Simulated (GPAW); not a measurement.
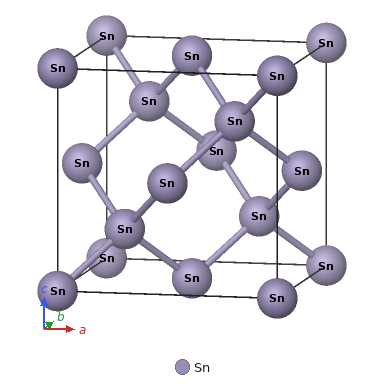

System: Sn, space group Fd-3m (No. 227). The picture shows the conventional cell.

Input file:
```
from ase import Atoms
from ase.eos import EquationOfState
from ase.io import Trajectory
from ase.units import GPa
from gpaw import GPAW, PW

atoms = Atoms(['Sn', 'Sn'],
              cell=[[0.0, 3.2333428, 3.2333428],
                    [3.2333428, 0.0, 3.2333428],
                    [3.2333428, 3.2333428, 0.0]],
              scaled_positions=[[0.75, 0.75, 0.75],
                                [0.5, 0.5, 0.5]],
              pbc=True)

traj = Trajectory('eos.traj', 'w')
volumes, energies = [], []
for x in [0.94, 0.96, 0.98, 1.0, 1.02, 1.04, 1.06]:
    a = atoms.copy()
    a.set_cell(atoms.cell * x**(1 / 3), scale_atoms=True)
    calc = GPAW(mode=PW(600),
                xc='MGGA_X_R2SCAN+MGGA_C_R2SCAN',
                kpts={'size': (7, 7, 7), 'gamma': True},
                occupations={'name': 'fermi-dirac', 'width': 0.05},
                nbands=24,
                convergence={'density': 1e-05, 'energy': 1e-05},
                maxiter=150,
                txt=f'eos-{x:.2f}.txt')
    a.calc = calc
    energies.append(a.get_potential_energy(force_consistent=True))
    volumes.append(a.get_volume())
    p = -a.get_stress()[:3].mean() / GPa
    calc.write(f'eos-{x:.2f}.gpw')
    traj.write(a)
    print(f'{x:.2f} {volumes[-1]:10.4f} A^3 {energies[-1]:14.6f} eV {p:9.3f} GPa', flush=True)

v0, e0, B = EquationOfState(volumes, energies, eos='birchmurnaghan').fit()
print(f'V0 = {v0:.4f} A^3, E0 = {e0:.6f} eV, B0 = {B / GPa:.2f} GPa')
```

Run as:
```bash
OMP_NUM_THREADS=1 python run.py
```

How it was computed, with GPAW 26.7.0: PAW DFT in plane waves, on a grid or in atomic orbitals, no spin polarisation; energies at scaled volumes of the given cell, shape and fractions fixed, counted from the fit's minimum, third-order Birch-Murnaghan fit. Level: r2SCAN.

k mesh 7×7×7; occupations Fermi–Dirac; smearing width 0.05 eV; potentials GPAW PAW data sets (gpaw data 1.2.1); wave cutoff 600 eV; program settings basis pw.

Predict the energy and pressure against volume. The volume takes the values 31.77, 32.45, 33.13, 33.80, 34.48, 35.16, 35.83 Å³/atom.

A third-order Birch–Murnaghan fit gives V0 = 35.30 Å³/atom, B0 = 43.7 GPa and B′ = 4.2. The energy is 57.80 meV/atom at volume 31.77 Å³/atom and 1.04 meV/atom at 35.83 Å³/atom; the lowest computed point is at volume 35.16 Å³/atom (0.10 meV/atom). The pressure falls from 5.73 GPa at volume 31.77 Å³/atom to −0.64 GPa at 35.83 Å³/atom, and changes sign near 35.29 Å³/atom.

```tsv
volume (Å³/atom)	energy (meV/atom)	pressure (GPa)
31.77	57.80	5.73
32.45	36.43	4.38
33.13	20.43	3.17
33.80	9.35	2.05
34.48	2.73	1.05
35.16	0.10	0.16
35.83	1.04	-0.64
```

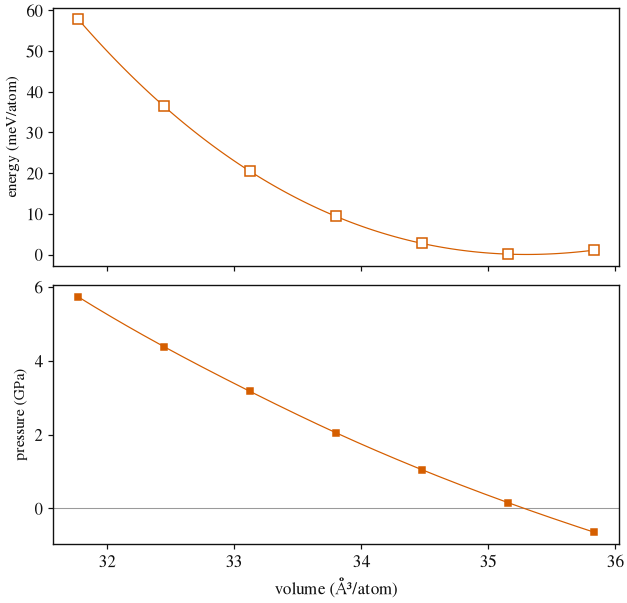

Note: the fit and the printed pressures don't fully agree, or the minimum lies near the end of the range.

Run time: the r2SCAN equation of state behind this (2 atoms in its input) took 7.4 min of wall time on one thread of Arm Neoverse V2. The host was shared with other jobs.
